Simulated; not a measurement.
Run report: Ti3O4, geometry relaxation (part 1 of 3)

System: Ti3O4 (I4/mmm, 7 atoms in the cell).
Method: DFT r2SCAN+U, scalar-relativistic, plane waves, PAW, Ueff = 4 eV on Ti d, spin-polarised.

The structure derives from a Materials Project entry. Figures and captions count atoms from 1; the log counts them from 0 in places.

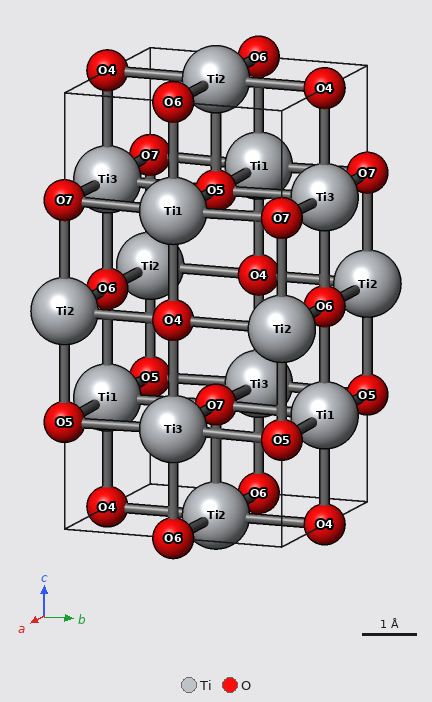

**Figure 1.** The structure as given in the input (ball-and-stick view of the cell 2 times as large as that of the calculation, set on its symmetry axes, seen slightly off an axis; atoms are numbered from 1 in the order of the input). An atom can appear more than once, as a periodic image. Near neighbours in the periodic cell (some may lie outside the picture): Ti has 6 O at 2.07 to 2.16 Å; O has 4 Ti at 2.07 to 2.16 Å; O has 5 Ti at 2.10 to 2.16 Å.

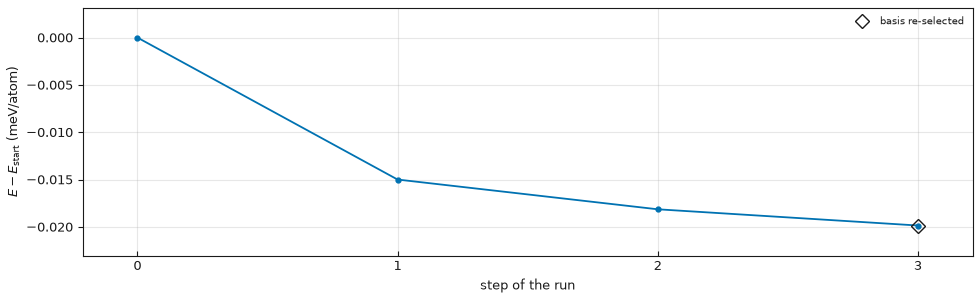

**Figure 2.** Progress of the relaxation, step by step (the first geometry is step 0 here and step 1 in the log). Over 2 geometry steps the energy falls by next to nothing (0.0 meV per atom). Largest force component: 0.011 eV/Å at the start, 0.00031 eV/Å at the end. The pressure goes from −0.01 to 0.00 GPa. The atoms keep their places relative to the cell (all moves are under 0.005 Å). The space group stays I4/mmm (No. 139). A last SCF at the same geometry on a re-selected plane-wave basis shifts the energy by next to nothing (0.0 meV per atom). (Atoms are counted from 1 in the order of the input.)

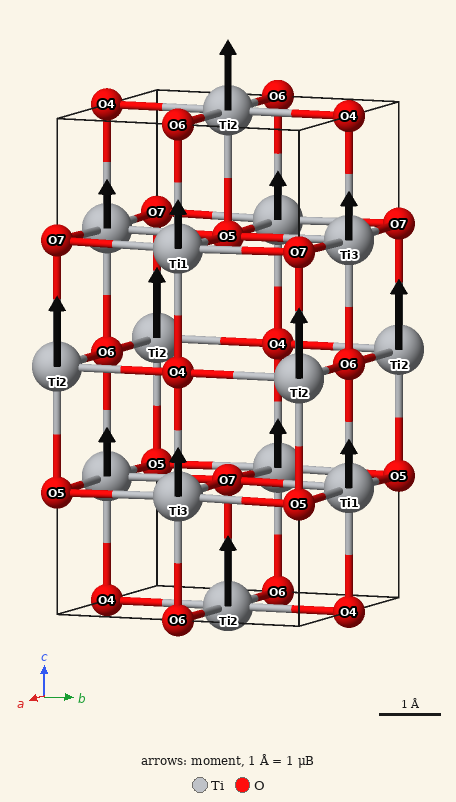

**Figure 3.** Magnetic moments of the sites as black arrows (ball-and-stick view of the cell 2 times as large as that of the calculation, set on its symmetry axes, seen slightly off an axis; atoms are numbered from 1 in the order of the input); small moments hardly show. The run is collinear, so the axis drawn is arbitrary. Site moments: Ti2 (1.18 μB); Ti1, Ti3 (0.82 μB); O5, O7 (0.05 μB). They are counted near the atoms and needn't add up to the moment of the cell.

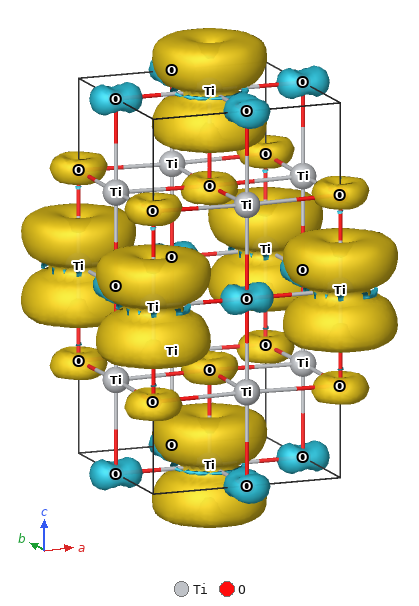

**Figure 4.** Isosurfaces of the spin density at +0.03 (yellow) and −0.03 e/Å³ (cyan), seen slightly off an axis. Sticks mark near contacts. The outline is the cell set on symmetry axes. The cell of the calculation (7 atoms) carries 4.0 μB net. Core electrons are frozen (PAW), so the fields are smoothed inside the atomic spheres.

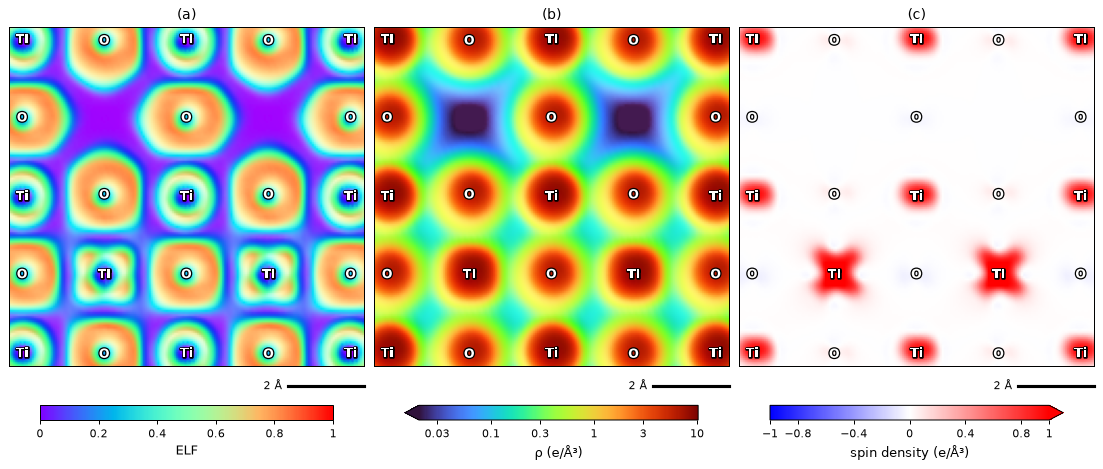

**Figure 5.** (a) ELF; (b) valence pseudo-density; (c) spin density (up minus down) on the (100) plane of the conventional cell. Atoms in the plane: Ti and O. Ti–O (2.06 Å): ρ at the midpoint is about 0.52 e/Å³; the ELF is about 0.15 at the midpoint. Ti–O (2.16 Å): the density is about 0.38 e/Å³ at the midpoint; the ELF is about 0.10 at the midpoint. Away from the nuclei the density in this plane falls to 0.01 e/Å³ at its lowest. The strong features right at Ti lie inside the PAW spheres (semicore, d or f shells) and say nothing about bonding. The cell of the calculation (7 atoms) carries 4.0 μB net.

The input that produced these results follows, with the program's output.

Input file
```yaml
crystal:
  lattice:
    - [-2.1629476192, 2.1629476192, 4.1316317801]
    - [2.1629476192, -2.1629476192, 4.1316317801]
    - [2.1629476192, 2.1629476192, -4.1316317801]
  atoms:
    - { symbol: Ti, position: [0.25, 0.75, 0.5], spin: 0.91 }
    - { symbol: Ti, position: [0.5, 0.5, 0.0], spin: 1.3 }
    - { symbol: Ti, position: [0.75, 0.25, 0.5], spin: 0.91 }
    - { symbol: O, position: [0.0, 0.5, 0.5] }
    - { symbol: O, position: [0.2457420308, 0.2457420308, 0.0] }
    - { symbol: O, position: [0.5, 0.0, 0.5] }
    - { symbol: O, position: [0.7542579692, 0.7542579692, 0.0] }
basis:
  ecutwfc: 500
kpoints:
  mp_grid: { grid: [10, 10, 10] }
hamiltonian:
  xc: r2scan
  hubbard: { sites: [{ species: Ti, l: d, u_eff: 4.0 }] }
scf:
  occupations: { method: gaussian, width: 0.02 }
output:
  forces: true
  stress: true
  eigenvalues: true
  populations: true
  write_density: true
  write_potential: true
  elf: true
  volumetric_format: npy
magnetization:
  spin_polarized: true
relax:
  adjacent_minimum: "off"
  f_tol: 0.005
  max_steps: 80
  cell: { stress_tol: 0.05 }
```

Launch command:
```bash
dft run input.yaml --threads 2 --pin off --max-ram 5120MiB --backend cpu --events-out ev --progress --plain --runs-dir out
```

Log
```
Ti: projections on atomic orbitals take those of the free atom [Ne] 3s2 3p6 3d2 4s2, of charge +0.00 (hamiltonian.pseudopotentials.projection_atoms); the dataset's partial waves leave at most 4.1e-7 of an orbital's norm unspanned inside its sphere
O: projections on atomic orbitals take those of the free atom [He] 2s2 2p4, of charge +0.00 (hamiltonian.pseudopotentials.projection_atoms); the dataset's partial waves leave at most 1.9e-8 of an orbital's norm unspanned inside its sphere
Engine: dft, x86_64-unknown-linux-gnu
Pseudopotentials: kind: paw
Pseudopotential: Ti, paw, valence charge 12, recommended cutoff 500 eV (meta_gga), Ti.paw
Pseudopotential: O, paw, valence charge 6, recommended cutoff 500 eV (meta_gga), O.paw
Functional definition: r2SCAN
  parameter k0 = 0.174
  parameter k1 = 0.065
  parameter a1 = 4.9479
  exchange = r2scan_x(k0 = k0, k1 = k1, a1 = a1)
  correlation = r2scan_c
Crystal: 7 atoms, lattice volume = 77.317 Å³
Basis set: ecut = 500 eV, 1967 PW (Γ), exchange–correlation on 160×160×160 points (64 copies of the dense FFT grid, shifted against one another)
Bands: 39, of which v1, the nominal top of the filled ones, is band 30 counted from 1 (29 counted from 0)
Symmetry: 16 space group operations
Space group: I4/mmm (ITA 139), of the structure as read, at distance tolerance 4.3e-5 Å
Magnetic group: BNS 139.531 (UNI 1191), of the structure as read, at distance tolerance 4.3e-5 Å
k-points: 102 of 1000
Non-local potential: Ti, projectors of the file, l = 0: 3, l = 1: 2, l = 2: 3, l = 3: 1
Non-local potential: O, projectors of the file, l = 0: 2, l = 1: 2, l = 2: 1
PAW form: soft (Blöchl's): semilocal exchange-correlation on the pseudo side does not see the compensation charge
PAW frozen core: Ti, regenerated for the run's functional (the file was generated under x = pbe(κ = 0.804, μ = 0.2195149727645171), c = pbe(β = 0.06672455060314922))
PAW frozen core: O, regenerated for the run's functional (the file was generated under x = pbe(κ = 0.804, μ = 0.2195149727645171), c = pbe(β = 0.06672455060314922))
PAW one-centre angular grid: Ti, 590 points (default); XC on 160 Gauss nodes
PAW one-centre angular grid: O, 302 points (default); XC on 160 Gauss nodes
Initial density: superposition of atomic densities (chi_scale 0.1, normalization cell, long waves kept (reshape's long-wave potential 0.01 eV rms))
Starting moments: Σ|m| = 3.12 μB on 3 of 7 sites
Initial wavefunctions: pseudopotential atomic-orbital guess
Functional: x = r2scan, c = r2scan; τ floored in thin density (d = 2e-4 eV/Å³)
```

Time and hardware: the r2SCAN+U cell relaxation behind this (7 atoms in its input) needed 2.3 min of wall time on 2 threads of Intel Xeon 6975P-C (Granite Rapids), with a peak memory of 1.5 GiB. The host was shared with other jobs. The program was a development build.
